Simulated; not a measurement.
# Zn: vibrational heat capacity

Zinc (Zn), hexagonal, space group P6₃/mmc (No. 194), a = 2.596 Å and c = 4.880 Å. The phonons behind the curve were computed with PBEsol by density-functional perturbation theory on 6 × 6 × 2 wavevectors, at the computed lattice constants.

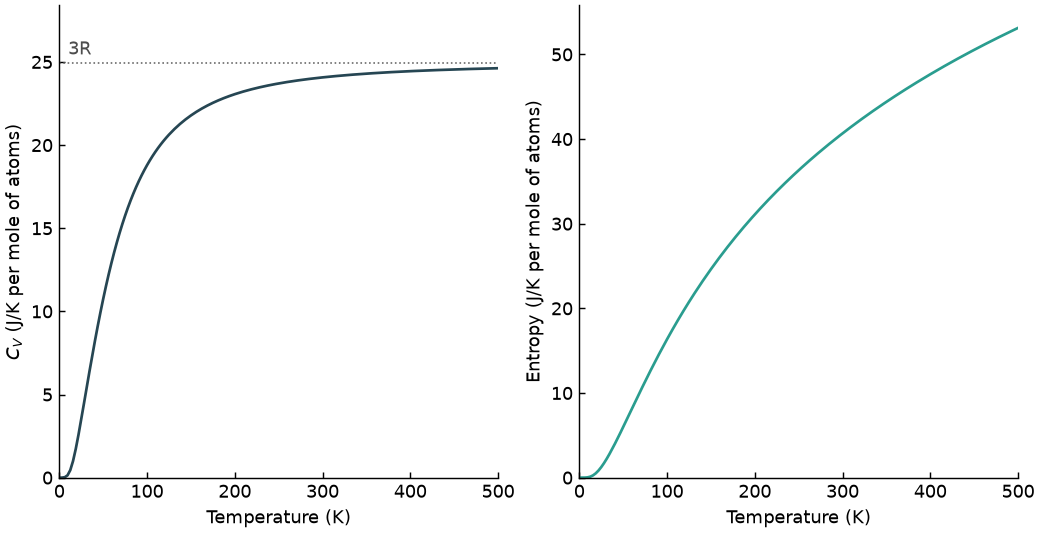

At 300 K the heat capacity is 24.1 J/K per mole of atoms, 97 % of the classical 3R = 24.9. Half of 3R is reached at 57 K and 90 % at 171 K. The highest phonon frequency is 228 cm⁻¹, which corresponds to 329 K: far below that temperature the stiffest modes are hardly excited. The vibrational entropy at 300 K is 40.7 J/K per mole of atoms. The calculation is harmonic and at constant volume, so a measured heat capacity at constant pressure lies somewhat higher at high temperature.

Run time: 9.7 min on 8 threads of Intel Xeon at 2.70GHz, shared host (DFPT phonons, PBEsol, Zn, 2 atoms, k-mesh 24×24×10, cutoff 420 eV, q-mesh 6×6×2).
